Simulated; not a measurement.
# Run report: TlCrTe$_{2}$, geometry relaxation (part 1 of 2)

TlCrTe$_{2}$ (4 atoms in the cell), computed with DFT PBE + D4, scalar-relativistic, plane waves, PAW, spin-polarised.

The structure derives from a Materials Project entry. It belongs to a series of runs on one base structure; here: volume 28.888 Å³/atom. Figures and captions count atoms from 1; the log counts them from 0 in places.

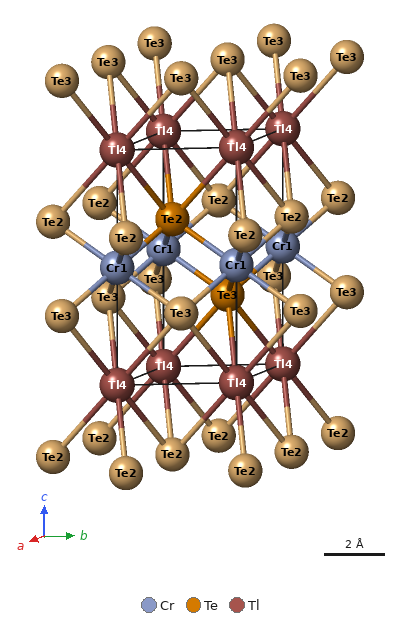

*The starting structure (ball-and-stick view of the cell of the calculation, seen slightly off an axis; neighbours outside the cell are drawn fainter; atoms are numbered from 1 in the order of the input). An atom can appear more than once, as a periodic image.*

Input:
```yaml
crystal:
  lattice:
    - [4.0661461309, 0.0, 0.0]
    - [-2.0330730655, 3.5213858449, 0.0]
    - [0.0, 0.0, 8.0702394992]
  atoms:
    - { symbol: Cr, position: [0.0, 0.0, 0.5], spin: 3.32 }
    - { symbol: Te, position: [0.6666666667, 0.3333333333, 0.675814189] }
    - { symbol: Te, position: [0.3333333333, 0.6666666667, 0.324185811] }
    - { symbol: Tl, position: [0.0, 0.0, 0.0] }
basis:
  ecutwfc: 420
  ecutrho_ratio: 4
kpoints:
  mp_grid: { grid: [6, 6, 4] }
hamiltonian:
  xc: pbe
  dispersion: d4
scf:
  occupations: { method: gaussian, width: 0.05 }
output:
  forces: true
  stress: true
  eigenvalues: true
  populations: true
magnetization:
  spin_polarized: true
relax:
  f_tol: 0.01
  max_steps: 40
  cell: { stress_tol: 0.1, fix: [volume] }
```

Hardware: 4 threads of Arm Neoverse V1, 24 GiB of memory available, shared host.

Launch command:
```bash
dft run input.yaml --threads 4 --pin off --max-ram 8192MiB --backend cpu --events-out ev --progress --plain --runs-dir out
```

The program's output:
```
Engine: dft, aarch64-unknown-linux-gnu
Pseudopotentials: kind: paw
Pseudopotential: Cr, paw, valence charge 14, recommended cutoff 420 eV (normal), Cr.paw
Pseudopotential: Te, paw, valence charge 16, recommended cutoff 420 eV (normal), Te.paw
Pseudopotential: Tl, paw, valence charge 13, recommended cutoff 420 eV (normal), Tl.paw
Functional definition: PBE
  parameter kappa = 0.804
  parameter beta = 0.06672455060314922
  exchange = pbe_x(kappa = kappa, mu = beta*pi^2/3)
  correlation = pbe_c(beta = beta)
Crystal: 4 atoms, lattice volume = 115.553 Å³
Basis set: ecut = 420 eV, 2259 PW (Γ), exchange–correlation on 60×60×108 points (8 copies of the dense FFT grid, shifted against one another)
Bands: 38, of which v1, the nominal top of the filled ones, is band 30 counted from 1 (29 counted from 0)
Symmetry: 12 space group operations
Space group: P-3m1 (ITA 164), of the structure as read, at distance tolerance 4.9e-5 Å
Magnetic group: BNS 164.85 (UNI 1315), of the structure as read, at distance tolerance 4.9e-5 Å
k-points: 24 of 144
Non-local potential: Cr, projectors of the file, l = 0: 3, l = 1: 2, l = 2: 3, l = 3: 1
Non-local potential: Te, projectors of the file, l = 0: 2, l = 1: 2, l = 2: 2, l = 3: 2
Non-local potential: Tl, projectors of the file, l = 0: 2, l = 1: 2, l = 2: 2, l = 3: 1
PAW form: soft (Blöchl's): semilocal exchange-correlation on the pseudo side does not see the compensation charge
PAW one-centre angular grid: Cr, 590 points (default); XC on 64 Gauss nodes
PAW one-centre angular grid: Te, 590 points (default); XC on 64 Gauss nodes
PAW one-centre angular grid: Tl, 590 points (default); XC on 64 Gauss nodes
Initial density: superposition of atomic densities (chi_scale 0.1, normalization cell)
Starting moments: Σ|m| = 3.32 μB on 1 of 4 sites
Initial wavefunctions: pseudopotential atomic-orbital guess
Functional: x = pbe(κ = 0.804, μ = 0.2195149727645171), c = pbe(β = 0.06672455060314922)
SCF iter   1: F=—  HF=-28785.387618 eV  |F-HF|=—  |Δ(HF+E_count)|=         —  Δρ=3.19e-2 (↑3.19e-2 ↓2.57e-2)  dr2=4.35e0  dr2_m=1.09e-1  M=2.982 μB ∫|m|=3.406 μB  β_m=0.30  ethr=3.10e-3  ⟨swp⟩=7.3  Hψ=7590  notcnv=0
Mixer restart at iter 1: flushing history
preconditioner: auto → Resta (q_TF=auto, 2.439 Å⁻¹)  ε∞=4.9  [insulator: Δε(μ)=0.182 eV  Ē_g=9.709 eV  σ=0.050 eV  W_gap=0.76  n_scr=36 (ndim 8)  ℏωp=19.2 eV  f_vac=0.007  D(μ)=0.30/eV (n_scr^D=0)  ε∞_Penn≈4.9]
spin=Collinear: Resta preconditioning applied to the charge; magnetization (m = ρ↑ − ρ↓) channel mixes plain (no charge-response kernel on spin).
SCF iter   2: F=—  HF=-28784.896733 eV  |F-HF|=—  |Δ(HF+E_count)|=   4.91e-1  Δρ=1.47e-2 (↑1.26e-2 ↓1.47e-2)  dr2=9.74e-1  dr2_m=8.26e-2  M=2.989 μB ∫|m|=3.506 μB  β_m=0.39  ethr=3.10e-3  ⟨swp⟩=3.0  Hψ=4035  notcnv=0  defer=112
SCF iter   3: F=—  HF=-28784.728103 eV  |F-HF|=—  |Δ(HF+E_count)|=   1.69e-1  Δρ=7.98e-3 (↑7.98e-3 ↓7.63e-3)  dr2=1.93e-1  dr2_m=3.85e-2  M=3.006 μB ∫|m|=3.560 μB  β_m=0.60  ethr=1.65e-3  ⟨swp⟩=2.1  Hψ=2397  notcnv=0  defer=115
SCF iter   4: F=—  HF=-28784.696911 eV  |F-HF|=—  |Δ(HF+E_count)|=         —  Δρ=2.67e-3 (↑2.67e-3 ↓1.49e-3)  dr2=6.44e-3  dr2_m=3.43e-3  M=3.006 μB ∫|m|=3.653 μB  β_m=0.60  ethr=3.27e-4  ⟨swp⟩=3.1  Hψ=2832  notcnv=0  defer=93
Mixer restart at iter 4: flushing history
SCF iter   5: F=—  HF=-28784.699886 eV  |F-HF|=—  |Δ(HF+E_count)|=   2.98e-3  Δρ=8.47e-4 (↑8.47e-4 ↓7.13e-4)  dr2=1.75e-3  dr2_m=3.37e-4  M=3.004 μB ∫|m|=3.653 μB  β_m=0.77  ethr=1.09e-5  ⟨swp⟩=2.2  Hψ=2514  notcnv=0  defer=86
SCF iter   6: F=—  HF=-28784.701252 eV  |F-HF|=—  |Δ(HF+E_count)|=   1.37e-3  Δρ=6.92e-4 (↑6.92e-4 ↓1.94e-4)  dr2=9.41e-4  dr2_m=9.63e-5  M=3.004 μB ∫|m|=3.663 μB  β_m=0.70  ethr=2.96e-6  ⟨swp⟩=2.0  Hψ=2698  notcnv=0  defer=86
SCF iter   7: F=—  HF=-28784.701275 eV  |F-HF|=—  |Δ(HF+E_count)|=   2.32e-5  Δρ=3.07e-4 (↑3.07e-4 ↓9.66e-5)  dr2=1.60e-4  dr2_m=1.82e-5  M=3.002 μB ∫|m|=3.661 μB  β_m=0.80  ethr=1.59e-6  ⟨swp⟩=2.0  Hψ=3328  notcnv=0  defer=86
SCF iter   8: F=—  HF=-28784.701342 eV  |F-HF|=—  |Δ(HF+E_count)|=   6.72e-5  Δρ=1.32e-4 (↑1.32e-4 ↓4.48e-5)  dr2=3.77e-5  dr2_m=2.78e-6  M=3.002 μB ∫|m|=3.662 μB  β_m=0.90  ethr=2.71e-7  ⟨swp⟩=2.0  Hψ=2148  notcnv=0  defer=86
SCF iter   9: F=—  HF=-28784.701353 eV  |F-HF|=—  |Δ(HF+E_count)|=   1.11e-5  Δρ=1.21e-5 (↑1.21e-5 ↓1.01e-5)  dr2=1.03e-6  dr2_m=4.92e-9  M=3.002 μB ∫|m|=3.663 μB  β_m=0.94  ethr=6.38e-8  ⟨swp⟩=2.0  Hψ=2966  notcnv=0  defer=86
SCF iter  10: F=—  HF=-28784.701355 eV  |F-HF|=—  |Δ(HF+E_count)|=   1.16e-6  Δρ=7.96e-6 (↑7.96e-6 ↓6.14e-6)  dr2=3.28e-7  dr2_m=1.86e-9  M=3.002 μB ∫|m|=3.663 μB  β_m=0.93  ethr=1.75e-9  ⟨swp⟩=2.0  Hψ=2564  notcnv=0  defer=86
SCF iter  11: F=—  HF=-28784.701355 eV  |F-HF|=—  |Δ(HF+E_count)|=   1.03e-7  Δρ=2.07e-6 (↑1.39e-6 ↓2.07e-6)  dr2=1.71e-8  dr2_m=2.97e-10  M=3.002 μB ∫|m|=3.663 μB  β_m=0.97  ethr=5.57e-10  ⟨swp⟩=2.0  Hψ=2211  notcnv=0  defer=86
SCF iter  12: F=-28784.701355 eV  HF=-28784.701355 eV  |F-HF|=5.75e-10  |Δ(HF+E_count)|=   8.59e-9  Δρ=5.35e-7 (↑5.35e-7 ↓3.27e-7)  dr2=9.57e-10  dr2_m=2.08e-11  M=3.002 μB ∫|m|=3.663 μB  ethr=2.90e-11  ⟨swp⟩=9.1  Hψ=7351  notcnv=0
WARN: dispersion: an atom stands within reach of a switch of its C6 between two reference coordination numbers of its element: through that C6 alone, e_disp changes by 0.025 eV or more while the distances to its neighbours run over a stretch of 0.05 Å that contains this geometry (sites counted from 0 in the run's list of atoms or, in a supercell that it derives, in that cell's: here a list of 4) — site 3 (Tl): coordination number 1.996 (about 1.62 to 2.38 with every neighbour 0.05 Å farther or nearer), switch near 2.190 between the references 1.735 (weight 0.89) and 2.645 (weight 0.11), e_disp changing by some 0.09 eV. This is how the published method behaves, and the energy and the forces stay consistent. Where you compare this geometry's total energy with another's, compare their components.e_disp too, and, where the geometries are yours to choose, keep both on one side of the switch, which a site's coordination number tells: a relaxation that ends in reach of it can search the other side under relax.adjacent_minimum: search, except where no move that the cell, the constraints and the symmetry allow carries the atom there
SCF 1 converged in 12 iterations: F = -28784.701355 eV  dr2 = 9.57e-10
  greatest PAW one-centre occupation: 1.000 electrons in one spin orbital (limit 2), on the Cr atom at site 0 (counted from 0), in its partial waves of l = 0
relax step   1: F+E_penalty+E_count = -28784.70135476 eV  Δ(F+E_penalty+E_count) = +0.000e0 eV  max|allowed force component| = 5.585e-2 eV/Å  Δτ_max = 0.0000 Å  P = -0.071 GPa  Ω = 115.553 Å³  fix = [volume]  reactions: volume -0.071 GPa  (12 SCF iters, dr2 threshold 1.00e-7 eV, accepted)
Initial density: handed on by an earlier stage of this run
Starting moments: Σ|m| = 3.32 μB on 1 of 4 sites; this step starts from the density that it was given
Initial wavefunctions: those handed on with the density
iter 1 solved again at ethr=5.02e-7 eV; its pass at ethr=3.10e-3 eV (dr2=2.96e-4 eV) is discarded
SCF iter   1: F=—  HF=-28784.699816 eV  |F-HF|=—  |Δ(HF+E_count)|=         —  Δρ=4.63e-4 (↑4.63e-4 ↓2.96e-4)  dr2=3.00e-4  dr2_m=1.18e-4  M=3.004 μB ∫|m|=3.647 μB  β_m=0.65  ethr=5.02e-7  ⟨swp⟩=3.0  Hψ=9043  notcnv=0
preconditioner: auto → Resta (q_TF=auto, 2.439 Å⁻¹)  ε∞=4.8  [insulator: Δε(μ)=0.118 eV  Ē_g=9.811 eV  σ=0.050 eV  W_gap=0.62  n_scr=36 (ndim 8)  ℏωp=19.2 eV  f_vac=0.029  D(μ)=1.13/eV (n_scr^D=2)  ε∞_Penn≈4.8]
spin=Collinear: Resta preconditioning applied to the charge; magnetization (m = ρ↑ − ρ↓) channel mixes plain (no charge-response kernel on spin).
SCF iter   2: F=—  HF=-28784.699845 eV  |F-HF|=—  |Δ(HF+E_count)|=   2.83e-5  Δρ=1.48e-4 (↑1.03e-4 ↓1.48e-4)  dr2=8.02e-5  dr2_m=7.21e-6  M=3.005 μB ∫|m|=3.647 μB  β_m=0.57  ethr=5.02e-7  ⟨swp⟩=2.0  Hψ=2391  notcnv=0
SCF iter   3: F=—  HF=-28784.699906 eV  |F-HF|=—  |Δ(HF+E_count)|=   6.09e-5  Δρ=7.04e-5 (↑6.38e-5 ↓7.04e-5)  dr2=1.89e-5  dr2_m=2.76e-6  M=3.005 μB ∫|m|=3.646 μB  β_m=0.68  ethr=1.36e-7  ⟨swp⟩=2.0  Hψ=3097  notcnv=0
SCF iter   4: F=—  HF=-28784.699922 eV  |F-HF|=—  |Δ(HF+E_count)|=   1.63e-5  Δρ=2.79e-5 (↑2.79e-5 ↓2.51e-5)  dr2=6.20e-6  dr2_m=3.14e-8  M=3.005 μB ∫|m|=3.645 μB  β_m=0.84  ethr=3.20e-8  ⟨swp⟩=2.0  Hψ=2259  notcnv=0
SCF iter   5: F=—  HF=-28784.699921 eV  |F-HF|=—  |Δ(HF+E_count)|=   9.91e-7  Δρ=2.82e-5 (↑2.82e-5 ↓8.90e-6)  dr2=1.51e-6  dr2_m=1.34e-7  M=3.005 μB ∫|m|=3.645 μB  β_m=0.80  ethr=1.05e-8  ⟨swp⟩=2.4  Hψ=3272  notcnv=0
SCF iter   6: F=—  HF=-28784.699922 eV  |F-HF|=—  |Δ(HF+E_count)|=   1.15e-6  Δρ=1.38e-5 (↑1.38e-5 ↓4.39e-6)  dr2=3.66e-7  dr2_m=2.66e-8  M=3.005 μB ∫|m|=3.645 μB  β_m=0.90  ethr=2.56e-9  ⟨swp⟩=2.0  Hψ=2845  notcnv=0
SCF iter   7: F=—  HF=-28784.699922 eV  |F-HF|=—  |Δ(HF+E_count)|=   3.47e-7  Δρ=2.85e-6 (↑2.85e-6 ↓1.05e-6)  dr2=2.23e-8  dr2_m=9.99e-10  M=3.005 μB ∫|m|=3.645 μB  β_m=0.95  ethr=6.20e-10  ⟨swp⟩=2.1  Hψ=3242  notcnv=0
SCF iter   8: F=-28784.699922 eV  HF=-28784.699922 eV  |F-HF|=9.82e-11  |Δ(HF+E_count)|=   2.12e-8  Δρ=2.51e-7 (↑2.14e-7 ↓2.51e-7)  dr2=4.55e-10  dr2_m=2.22e-12  M=3.005 μB ∫|m|=3.645 μB  ethr=3.79e-11  ⟨swp⟩=2.6  Hψ=6309  notcnv=0
WARN: dispersion: an atom stands within reach of a switch of its C6 between two reference coordination numbers of its element: through that C6 alone, e_disp changes by 0.025 eV or more while the distances to its neighbours run over a stretch of 0.05 Å that contains this geometry (sites counted from 0 in the run's list of atoms or, in a supercell that it derives, in that cell's: here a list of 4) — site 3 (Tl): coordination number 1.925 (about 1.55 to 2.30 with every neighbour 0.05 Å farther or nearer), switch near 2.190 between the references 1.735 (weight 0.95) and 2.645 (weight 0.05), e_disp changing by some 0.08 eV. This is how the published method behaves, and the energy and the forces stay consistent. Where you compare this geometry's total energy with another's, compare their components.e_disp too, and, where the geometries are yours to choose, keep both on one side of the switch, which a site's coordination number tells: a relaxation that ends in reach of it can search the other side under relax.adjacent_minimum: search, except where no move that the cell, the constraints and the symmetry allow carries the atom there
SCF 2 converged in 8 iterations: F = -28784.699922 eV  dr2 = 4.55e-10
relax step   2: F+E_penalty+E_count = -28784.69992238 eV  Δ(F+E_penalty+E_count) = +1.432e-3 eV  max|allowed force component| = 1.607e-1 eV/Å  Δτ_max = 0.0131 Å  P = -0.565 GPa  Ω = 115.553 Å³  fix = [volume]  (8 SCF iters, dr2 threshold 1.95e-7 eV, rejected (line search))
iter 1 solved again at ethr=2.43e-7 eV; its pass at ethr=3.10e-3 eV (dr2=1.44e-4 eV) is discarded
```

Run time: the run behind this (4 atoms in its input) needed 15 s of wall time on 4 threads of Arm Neoverse V1. The machine was shared, so the time is rough. The program was a development build.
